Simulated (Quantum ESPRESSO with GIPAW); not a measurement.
# Reading a static ⁷⁷Se powder pattern: Cs₂Se

Cs₂Se in the hexagonal space group P6₃/mmc. GIPAW with PBEsol, as programmed for Quantum ESPRESSO, gave the shielding tensors, after the atoms had been relaxed in the given cell. The plot shows what the Se site would give in a powder that doesn't spin, from the shielding tensor alone; couplings to other nuclei are left out, and 4.1 ppm of broadening is added. No reference line is used, so all values count from the isotropic shift.

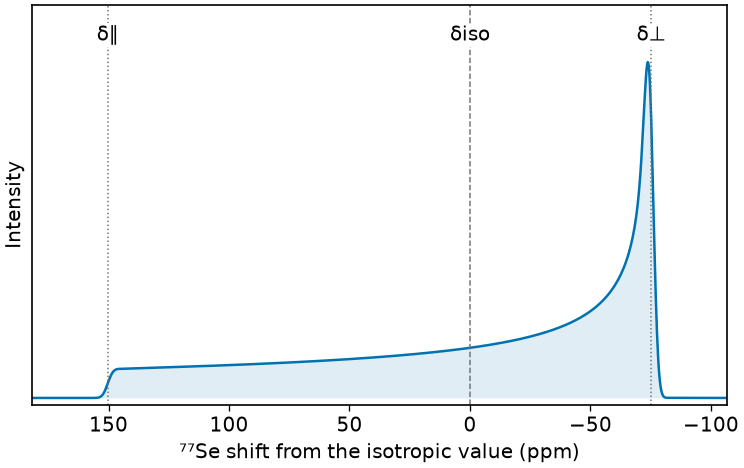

Each Se atom has 11 Cs at 3.50 to 4.11 Å. Two of the three principal shifts coincide, so the pattern has one high edge at δ⊥ = −75.2 ppm, where the field lies across the unique axis, and runs out at δ∥ = 150.3 ppm, where it lies along it. Far more crystallites have the axis across the field than along it, which is why the edge at δ⊥ is the high one. The span is 225.5 ppm. Fast spinning at the magic angle would gather all this into one line at zero, the mean of the three. The run says nothing on whether this crystal structure is the stable one.

Unless a measurement is named, the values are calculated.

Wall times in the study that this comes from, which may hold more runs than are used here (PBEsol, Cs2Se, 6 atoms, k-mesh 5×5×4, cutoff 65 Ry), all on 4 MPI ranks of Intel Xeon Platinum 8375C at 2.90GHz (Ice Lake), shared host:

| program | run | wall time |
| --- | --- | --- |
| Quantum ESPRESSO's pw.x | SCF | 62 s |
| Quantum ESPRESSO's gipaw.x | NMR shieldings | 20 min |

Each time is that of one step. Some steps read the files of earlier runs, which need not all be listed here.

[This study's Quantum ESPRESSO runs used a patched development version (8.0dev).]
